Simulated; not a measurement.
**CF (quartet): trial inputs and their diagnosis at distance C1–F2 = 1.625 Å**

2 inputs are run for CF (quartet) as typed; the log has to tell whether the result can be used and what must change.

Computed with an electronic-structure code, Gaussian basis. Level: the settings change from run to run.

18 further runs of the same task are left out: 14 that didn't finish, 4 set aside as unsound or not needed.

## 1. What is computed

The geometry derives from a PBE0/def2-TZVP stationary point (not a proven minimum). One bond is set to the value named and the two fragments are kept rigid.

2 atoms, charge 0, spin multiplicity 4.

Atoms are counted from 1 here; the program's logs count them from 0.

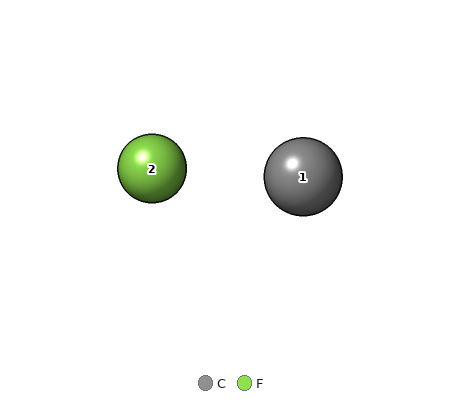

The structure; carbon grey, fluorine green; atoms are numbered from 1 in the order of the file.

## 2. Try 1

The input, in.yaml:

```yaml
crystal:
  periodic: [false, false, false]
  atoms:
    - {symbol: C, position_ang: [0.000000, 0.000000, 0.000000]}
    - {symbol: F, position_ang: [0.000000, 0.000000, 1.625000]}
basis:
  gaussian: {orbitals: 6-31G, fitting: {mean_field: def2-universal-jkfit}}
magnetization: {spin_polarized: false, initial_magnetization: 3}
correlation: {method: fic_mrcisd_q, electrons: outside_noble_gas, active_space: {window: {electrons: 5, orbitals: 5}, states: [{multiplicity: 4, weights: [1, 1]}], root: 5}}
```

On the command line:

```console
> dft run in.yaml --threads 1 --pin off --events-out ev --progress --plain --max-ram 2393MiB
```

Standard output:

```text
Error: the active space averages no state 5, counted from zero
```

It took 0.03 s on 1 thread of Arm Neoverse V2, shared host.

What is wrong: The run was refused. The root asked for lies beyond the states averaged. Fix: average more states or name a lower root.

## 3. Try 2

The input, in.yaml:

```yaml
crystal:
  periodic: [false, false, false]
  atoms:
    - {symbol: C, position_ang: [0.000000, 0.000000, 0.000000]}
    - {symbol: F, position_ang: [0.000000, 0.000000, 0.859950]}
basis:
  gaussian: {orbitals: def2-SVP}
magnetization: {spin_polarized: false, initial_magnetization: 3}
correlation: {method: sc_nevpt2, electrons: valence, active_space: {window: {electrons: 3, orbitals: 6}}}
output: {forces: true}
```

Same command.

Standard output:

```text
Functional definition: HF
  name "HF"
  cite "Fock, Z. Phys. 61, 126 (1930) doi:10.1007/BF01340294"
  parent pbe
  exchange = exact_x
  correlation = 0
274 factors; integrals over basis functions are off by at most 1.1e-3 eV
mean field evaluation 1: about -3710.1516 eV, gradient 1.7e1 eV
mean field evaluation 2: about -3710.1603 eV, gradient 1.7e1 eV
mean field evaluation 4: about -3711.3996 eV, gradient 1.6e0 eV
mean field evaluation 8: about -3711.4066 eV, gradient 1.4e-1 eV
mean field -3711.40665514 eV, -136.3916788945 hartree, gradient 1.3e-6 eV, S^2 3.750000; 0 other end points of the search recorded, 0 dependent functions left out
reference -3711.40665514 eV, -136.3916788945 hartree; 9, 6 occupied and 19, 22 virtual orbitals, 274 factors
state -3711.62402045 eV, -136.3996669224 hartree
state -3711.62402045 eV, -136.3996669224 hartree; corrected -3717.38672434 eV, -136.6114423841 hartree
the calculation of the forces begins
Total energy: -3717.38672434 eV, -136.6114423841 hartree
Atom 0 at     0.000000     0.000000     0.000000 Å, force    -0.000000     0.000000  -119.956347 eV/Å
Atom 1 at     0.000000     0.000000     0.859950 Å, force    -0.000000     0.000000   119.956347 eV/Å
Dipole moment:    -0.000000     0.000000     0.282616 e Å
```

It took 0.45 s on 1 thread of Arm Neoverse V2, shared host.

Diagnosis: The run converged, which proves nothing about the input. The coordinates are scaled by the bohr-ångström factor. The shortest distance is 0.86 Å, against 1.62 Å in the geometry of step 1. Its energy belongs to another geometry. Cure: restore the coordinates in ångström.

## 4. How the runs ended

```csv
try,level,ended,cause,time
1,"MRCISD+Q(5,5)/6-31G",refused,the root asked for lies beyond the states averaged,0.03 s
2,"NEVPT2(3,6)/def2-SVP",converged,the coordinates are scaled by the bohr-ångström factor,0.45 s
```

1 refused, 1 converged. The input that converges on a wrong geometry or spin is the dangerous one: no error points at it, so geometry and ⟨S²⟩ have to be checked.
